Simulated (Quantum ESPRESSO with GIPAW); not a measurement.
# P₂O₅: ³¹P shift tensor and powder pattern

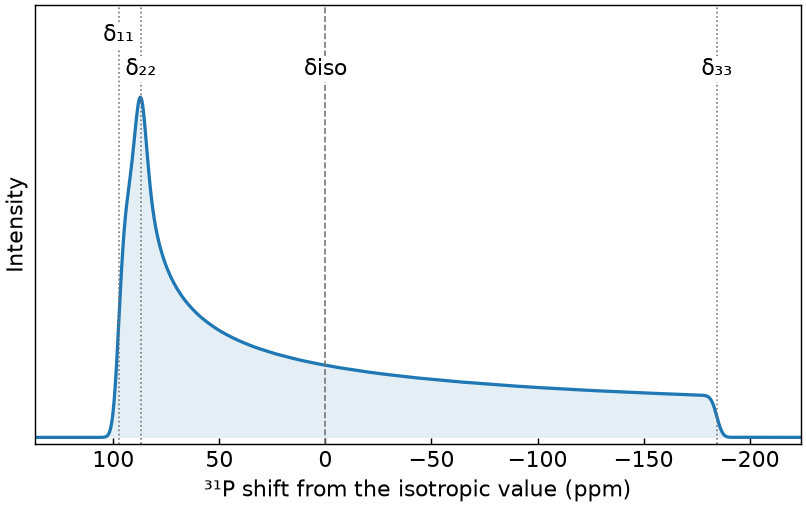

P₂O₅ in the triclinic space group P1. The magnetic shielding tensors come from a GIPAW calculation (PBEsol, Quantum ESPRESSO), after the atoms had been relaxed in the given cell. The plot shows what one of the P sites, P(4), would give in a powder that doesn't spin, from the shielding tensor alone; couplings to other nuclei are left out, and 5.1 ppm of broadening is added. No reference line is used, so all values count from the isotropic shift.

P(4) has four O at 1.46 to 1.61 Å, three of them bridging. The pattern begins at δ₁₁ = 97.5 ppm, peaks at δ₂₂ = 87.0 ppm and ends at δ₃₃ = −184.5 ppm: the shifts with the field along each of the tensor's own axes. The span is 282.0 ppm. Fast spinning at the magic angle would gather all this into one line at zero, the mean of the three. NMR of P₂O₅ has been measured on another structure (R3c).

Wall times in the study that this comes from, which may hold more runs than are used here (PBEsol, P2O5, 14 atoms, k-mesh 4×4×2, cutoff 55 Ry), all on 4 MPI ranks of Arm Neoverse V2, shared host:

| program | run | wall time |
| --- | --- | --- |
| Quantum ESPRESSO's pw.x | SCF | 4.4 min |
| Quantum ESPRESSO's gipaw.x | NMR shieldings | 28 min |

Each time is that of one step. Some steps read the files of earlier runs, which need not all be listed here.

[This study's Quantum ESPRESSO runs used a patched development version (8.0dev).]
